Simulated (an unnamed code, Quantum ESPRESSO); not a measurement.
# Optical response of a layer of TeWSe (model structure), part 4 of 4

A sheet has no bulk dielectric constant, so the results for TeWSe (model structure) are given per area. The structure is a model built here, which may or may not match a known phase. The cell is first relaxed with the unnamed code.

Quantum ESPRESSO 7.5; DFT, PBE, plane waves with norm-conserving potentials (PseudoDojo), scalar-relativistic, independent-particle optical response without local fields and without the non-local commutator.

So far. Step 3 (Ground state): There is a gap, 1.65 eV on this mesh (points off the mesh can give less), so no carriers' term is needed.

## 6. Dielectric function

With the density converged, the vertical transitions are summed over the zone.

This step: DFT, PBE, plane waves with norm-conserving potentials (PseudoDojo), scalar-relativistic, independent-particle optical response without local fields and without the non-local commutator (Quantum ESPRESSO 7.5).

The input, epsilon.in:

```
&inputpp
  prefix = 'x'
  outdir = './tmp'
  calculation = 'eps'
/
&energy_grid
  smeartype = 'gauss'
  intersmear = 0.3
  wmin = 0.0
  wmax = 15
  nw = 500
/
```

On the command line:

```
$ mpirun -n 4 epsilon.x -nk 4 -in epsilon.in
```

What it wrote:

```text
[banner, memory and clock lines left out]

     Broadcasting variables...

     IMPORTANT: XC functional enforced from input :
     Exchange-correlation= PBE
                           (   1   4   3   4   0   0   0)
     Any further DFT definition will be discarded

     G-vector sticks info

     Fermi energy [eV] is:  1.11798
     The system is a dielectric...
     metallic system: redefining wmin =     0.000000

     Performing eps calculation...

     xx,yy,zz plasmon frequences [eV] are:    10.017182935   10.017182935   10.260503398
```

Read-outs, printed or worked out from the files:

- static polarisability along x: 7.932 Å
- strongest absorbance peak: 3.512 eV
- peak absorbance: 17.16 %

Some rows of epsi_x.dat:

```text
# energy grid [eV]     epsi_x  epsi_y  epsi_z
#
    0.120240481    0.025453207    0.025453207    0.003383347
    0.841683367    0.269579570    0.269579570    0.026144172
    1.563126253    2.431915118    2.431915118    0.072025402
    2.284569138    5.274446627    5.274446627    0.278925522
    3.006012024    6.367008019    6.367008019    0.694279958
    3.727454910    5.479402375    5.479402375    1.460776020
    4.448897796    4.235262016    4.235262015    3.907803877
    5.170340681    3.007825269    3.007825269    4.826021665
    5.891783567    2.921494727    2.921494727    2.650599368
    6.613226453    1.500845568    1.500845568    2.936106570
    7.334669339    1.410322866    1.410322866    3.148760502
    8.056112224    1.411430254    1.411430254    3.207530039
    8.777555110    1.431183191    1.431183191    2.121969925
    9.498997996    1.417754719    1.417754719    1.633574026
   10.220440882    1.174720490    1.174720490    1.033410978
   10.941883768    0.892861685    0.892861685    0.924982378
   11.663326653    0.789666338    0.789666338    0.758406206
   12.384769539    0.588155325    0.588155325    0.727265165
   13.106212425    0.545927778    0.545927778    0.540464946
   13.827655311    0.412553804    0.412553804    0.363746856
   14.549098196    0.368747765    0.368747765    0.324221478
```

Values under the direct gap are tails of Lorentzian lines. The absorbance of the free sheet, E ∥ x or y by photon energy; read off at these points:

```csv
photon energy (eV),"absorbance of the free sheet, E ∥ x or y (%)"
0.0,0
1.0,0.405
2.0,8.50
3.0,15.8
3.5,17.1
4.0,15.2
4.7,15.8
5.0,14.0
5.7,15.0
6.0,14.6
7.0,9.49
8.0,9.65
9.0,12.2
10.0,10.8
11.0,8.83
12.0,7.32
13.0,6.79
14.0,5.10
15.0,4.95
```

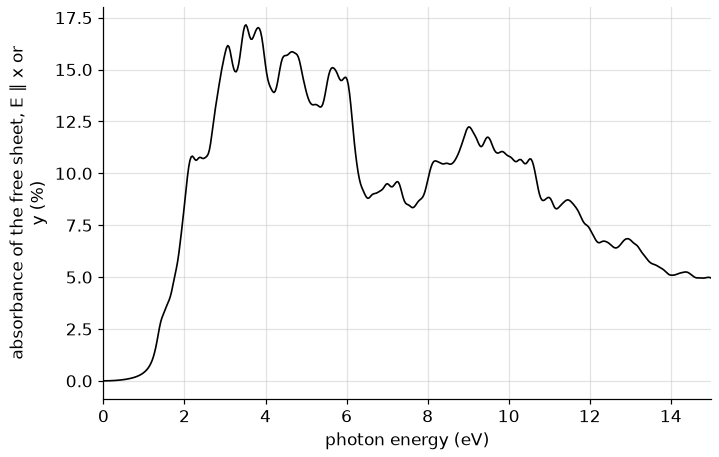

Absorbance of the free sheet, E ∥ x or y, plotted against photon energy.

Values under the direct gap are tails of Lorentzian lines. Table of Im polarisability per area, E ∥ x or y by photon energy; read off at these points:

```csv
photon energy (eV),"Im polarisability per area, E ∥ x or y (Å)"
0.0,0
1.0,0.638
2.0,7.34
2.2,8.71
3.0,9.90
3.5,9.37
4.0,7.09
5.0,5.14
6.0,4.50
7.0,2.36
8.0,2.10
9.0,2.44
10.0,1.92
11.0,1.39
12.0,1.04
13.0,0.884
14.0,0.604
15.0,0.546
```

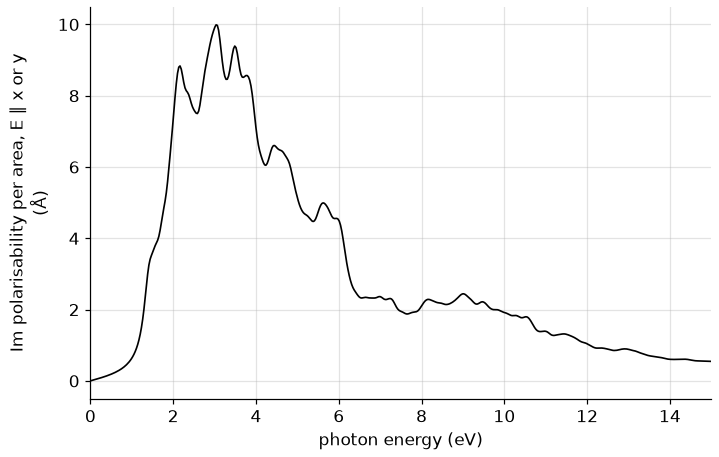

Im polarisability per area, E ∥ x or y against photon energy.

The Re polarisability per area, E ∥ x or y by photon energy:

```csv
photon energy (eV),"Re polarisability per area, E ∥ x or y (Å)"
0,7.93
2,10.4
4,-0.868
6,-2.31
8,-0.574
10,-1.31
12,-1.38
14,-1.07
```

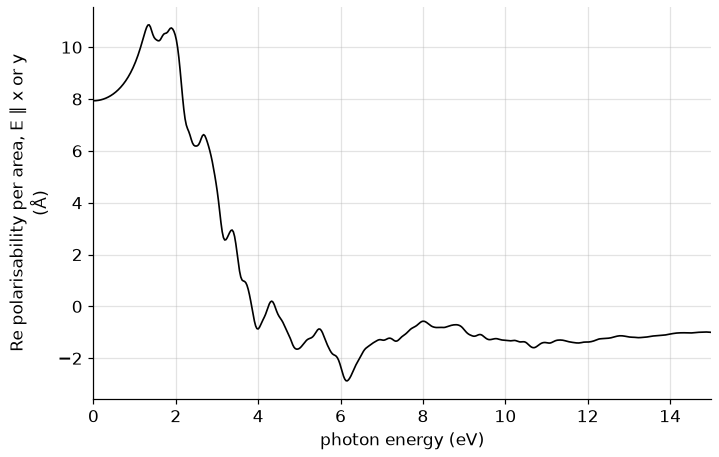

Re polarisability per area, E ∥ x or y against photon energy.

## 7. Results

```yaml
static_polarisability_along_x: 7.93 Å
strongest_absorbance_peak: 3.51 eV
peak_absorbance: 17.2 %
```

At this level (PBE, independent particles) the TeWSe sheet has a static in-plane polarisability of 7.93 Å and absorbs 10.7 % of green light at normal incidence. In the base run the highest peak of the absorbance is 17.2 % of normally incident light, at 3.51 eV (E ∥ x, up to 15 eV). Excitons and phonon-assisted transitions are missing, and so are local fields; PBE gaps are as a rule too small, which pulls the onset down and the polarisability up. Spin-orbit coupling is left out although heavy atoms are present. epsilon.x leaves out the commutator of the non-local potential, so its intensities are off, as a rule too high. The sum runs over mesh points, so small or evenly spaced maxima can still be ripples of the mesh. In the base run the cell is 19.6 Å high, and the in-plane polarisability is (ε − 1) times that height over 4π; a run in another cell uses its own height. The mesh misses the corner K of the hexagonal zone, so gaps read from it can be too wide where band edges lie there.

[Machine, clock, banner and «Message from routine» lines are left out of the logs.]

[Logs are printed without paths, hosts, clocks, repeated set-up lines and the standing remarks that a program may print on its own settings, such as how far it seeks lower states.]

[Hosts, paths, dates, database ids (printed as entryN), source tags and the programs' standing remarks are cut or masked in the printed files.]
